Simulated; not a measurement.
Consider CdF2, space group Fm-3m.

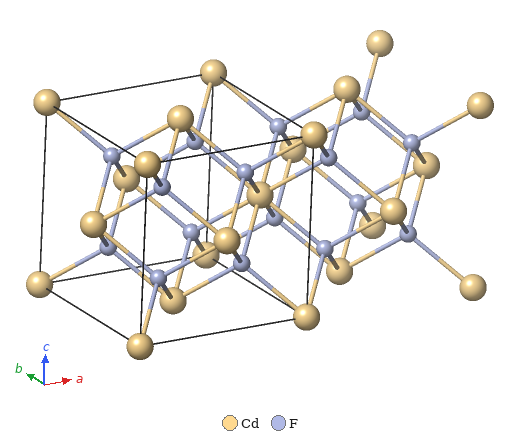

The structure (cadmium orange, fluorine light blue). 2×1×1 conventional cells are drawn. Some periodic images of atoms are drawn too.

Symmetry: Fm-3m, No. 225, cubic system. Conventional cell: a = 5.574 Å, b = 5.574 Å, c = 5.574 Å, α = 90.00°, β = 90.00°, γ = 90.00°. Nearest to Cd lie 8 F at 2.41 Å. Nearest to F lie 4 Cd at 2.41 Å. Farther neighbours and most contacts between anions are not listed.

```
Cd F
1.0
     0.00000    2.78715    2.78715
     2.78715    0.00000    2.78715
     2.78715    2.78715    0.00000
Cd F
1 2
Direct
  0.00000 0.00000 0.00000
  0.25000 0.25000 0.25000
  0.75000 0.75000 0.75000
```

Level of theory: DFT RPBE, scalar-relativistic, plane waves, PAW. Run with cutoff 420 eV, 8×8×8 k-mesh, fixed occupations, search for lower states off, 4×4×4 q-mesh, PAW set soft 2.

Question: What does the calculation give for the ε₀ (ions relaxed, fixed cell)?

Cubic symmetry reduces a second-rank tensor to one number. Polar modes add to the electronic screening, so the static value lies above ε∞ (2.81 on average), here by 8.89. The ε₀ (ions relaxed, fixed cell) is isotropic, 11.70.

ε₀ (ions relaxed, fixed cell):

```
11.70  0.00  0.00
 0.00 11.70  0.00
 0.00  0.00 11.70
```

Measured cost of this study's runs, whether or not they are used above (RPBE, CdF2, 3 atoms, cutoff 420 eV), all on 8 threads of Arm Neoverse V2, shared host:

| run | k-mesh | q-mesh | runs | wall time |
| --- | --- | --- | --- | --- |
| SCF | 6×6×6 | – | 1 | 0.81 s |
| cell relaxation | 6×6×6 | – | 1 | 1.2 s |
| cell relaxation | 8×8×8 | – | 2 | 1 s each |
| DFPT phonons | 8×8×8 | 4×4×4 | 1 | 67 s |

[Logs are printed without paths, hosts, clocks, repeated set-up lines and the standing remarks that a program may print on its own settings, such as how far it seeks lower states.]

[Hosts, paths, dates, database ids (printed as entryN), source tags and the programs' standing remarks are cut or masked in the printed files.]

[A step with changed settings may run another functional than the one named; its input shows which.]
